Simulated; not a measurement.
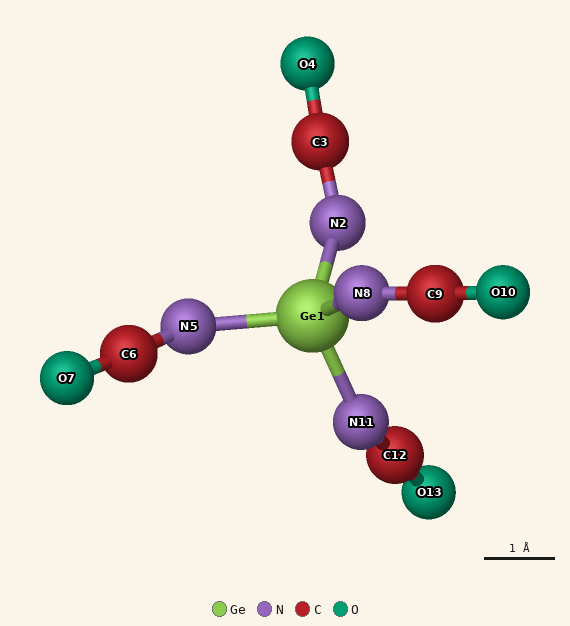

Fig. 1: The structure (ball-and-stick view, seen at a tilt; atoms are numbered from 1 in the order of the input). Sticks mark near contacts.

**Single-point calculation, with input and output: C4GeN4O4**

C4GeN4O4 (Ge(NCO)4), multiplicity 3, computed with UKS PBEsol-d3bjatm/STO-3G.

The geometry comes from this level: PBE-D4/def2-SVP. Figures and captions count atoms from 1; the log counts them from 0 in places.

### The input
```yaml
crystal:
  periodic: [false, false, false]
  atoms:
    - {symbol: Ge, position_ang: [0.084853, -0.070978, -0.037115]}
    - {symbol: N, position_ang: [-0.378790, -0.347259, 1.690974]}
    - {symbol: C, position_ang: [-0.100288, -0.012624, 2.832930]}
    - {symbol: O, position_ang: [0.099240, 0.253698, 3.961393]}
    - {symbol: N, position_ang: [1.870348, -0.286874, -0.208613]}
    - {symbol: C, position_ang: [2.817313, 0.040576, -0.908118]}
    - {symbol: O, position_ang: [3.783767, 0.306206, -1.524021]}
    - {symbol: N, position_ang: [-0.340533, 1.607337, -0.572942]}
    - {symbol: C, position_ang: [-1.293859, 2.296804, -0.904613]}
    - {symbol: O, position_ang: [-2.152499, 3.030432, -1.234724]}
    - {symbol: N, position_ang: [-0.796420, -1.268112, -1.066924]}
    - {symbol: C, position_ang: [-1.468701, -2.286412, -1.000228]}
    - {symbol: O, position_ang: [-2.124442, -3.262784, -1.028008]}
basis:
  gaussian: {orbitals: STO-3G}
magnetization: {spin_polarized: true, initial_magnetization: 2}
hamiltonian: {xc: {name: PBEsol}, dispersion: d3bjatm}
scf: {lower_state_search: light}
output: {forces: true}
```

Machine: 4 threads of Arm Neoverse V1, 23 GiB of memory available, shared host.

Launched with:
```bash
dft run in.yaml --threads 4 --pin off --events-out ev --progress --plain --max-ram 6963MiB
```

### Output
```
Functional definition: PBEsol
  name "PBEsol"
  cite "Perdew et al., Phys. Rev. Lett. 100, 136406 (2008) doi:10.1103/PhysRevLett.100.136406"
  cite "Perdew, Burke & Ernzerhof, Phys. Rev. Lett. 77, 3865 (1996) doi:10.1103/PhysRevLett.77.3865"
  parent pbesol
  exchange = pbesol_x
  correlation = pbesol_c
1044 factors; integrals over basis functions are off by at most 3.9e-5 eV
mean field evaluation 1: about -72471.4327 eV, gradient 5.7e2 eV
mean field evaluation 2: about -72758.2748 eV, gradient 3.0e2 eV
mean field evaluation 4: about -73162.0852 eV, gradient 2.0e2 eV
mean field evaluation 8: about -73758.3611 eV, gradient 5.0e1 eV
mean field evaluation 16: about -73779.3280 eV, gradient 1.6e0 eV
mean field evaluation 32: about -73779.4633 eV, gradient 2.6e-5 eV
mean field evaluation 64: about -73779.2896 eV, gradient 3.2e0 eV
mean field evaluation 96: about -73778.9763 eV, gradient 2.9e0 eV
mean field evaluation 128: about -73779.2431 eV, gradient 2.3e0 eV
mean field evaluation 160: about -73779.4239 eV, gradient 1.4e-1 eV
mean field -73779.46327637 eV, -2711.3452658901 hartree, gradient 1.5e-6 eV, S^2 2.001212; 10 other end points of the search recorded, 0 dependent functions left out
the calculation of the forces begins
reference -73779.46329468 eV, -2711.3452665630 hartree; 59, 57 occupied and 19, 21 virtual orbitals, 1044 factors
Total energy: -73779.65513366 eV, -2711.3523165156 hartree
Atom 0 at     0.084853    -0.070978    -0.037115 Å, force     0.355053    -0.317068    -0.059570 eV/Å
Atom 1 at    -0.378790    -0.347259     1.690974 Å, force    -0.921116    -1.649321    -3.507865 eV/Å
Atom 2 at    -0.100288    -0.012624     2.832930 Å, force    -0.444856    -0.987278    -2.985167 eV/Å
Atom 3 at     0.099240     0.253698     3.961393 Å, force     1.398048     2.047398     7.084899 eV/Å
Atom 4 at     1.870348    -0.286874    -0.208613 Å, force    -3.809146    -0.965045     2.077548 eV/Å
Atom 5 at     2.817313     0.040576    -0.908118 Å, force    -2.827768    -0.694077     1.537560 eV/Å
Atom 6 at     3.783767     0.306206    -1.524021 Å, force     5.508833     1.605895    -3.546258 eV/Å
Atom 7 at    -0.340533     1.607337    -0.572942 Å, force     3.973771    -1.791065     0.752913 eV/Å
Atom 8 at    -1.293859     2.296804    -0.904613 Å, force     2.553451    -2.082521     0.863059 eV/Å
Atom 9 at    -2.152499     3.030432    -1.234724 Å, force    -6.264447     4.811057    -2.173428 eV/Å
Atom 10 at    -0.796420    -1.268112    -1.066924 Å, force     2.753517     3.353969    -0.297696 eV/Å
Atom 11 at    -1.468701    -2.286412    -1.000228 Å, force     1.825228     2.638427     0.223049 eV/Å
Atom 12 at    -2.124442    -3.262784    -1.028008 Å, force    -4.100569    -5.970372     0.030956 eV/Å
Dipole moment:    -0.047824     0.001846     0.021524 e Å
```

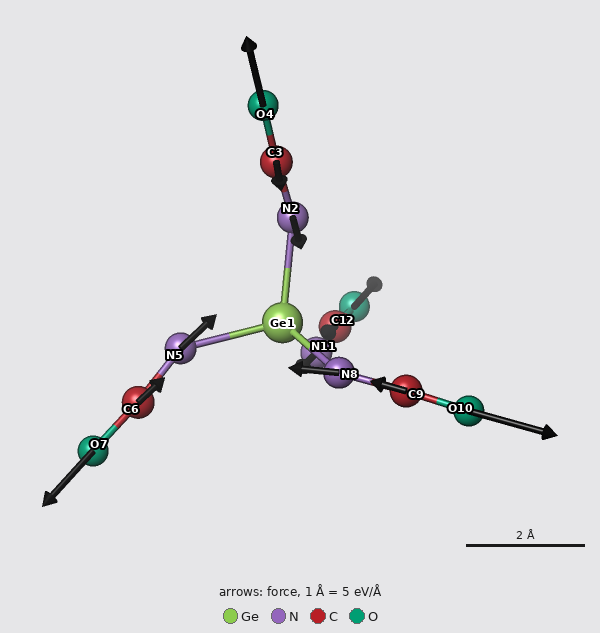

Fig. 2: Forces on the atoms as black arrows (ball-and-stick view, seen at a tilt; atoms are numbered from 1 in the order of the input); the smallest are left out. The largest act on O10 (8.19 eV/Å); O4 (7.51 eV/Å); O13 (7.24 eV/Å); O7 (6.75 eV/Å), among others. The geometry is not a stationary point of this energy.

### Results in brief

| quantity | value |
| --- | --- |
| outcome | converged |
| total energy | −73779.6551 eV |
| mean-field energy | −73779.4633 eV |
| dispersion energy | −0.1918 eV |
| ⟨S²⟩ | 2.001 |
| SCF solution under orbital rotations | stable |
| largest force (length of the vector) | 8.192 eV/Å |
| dipole moment | 0.25 D |
| wall time | 22 s (CPU time 83 s) |
| peak memory | 0.71 GiB |
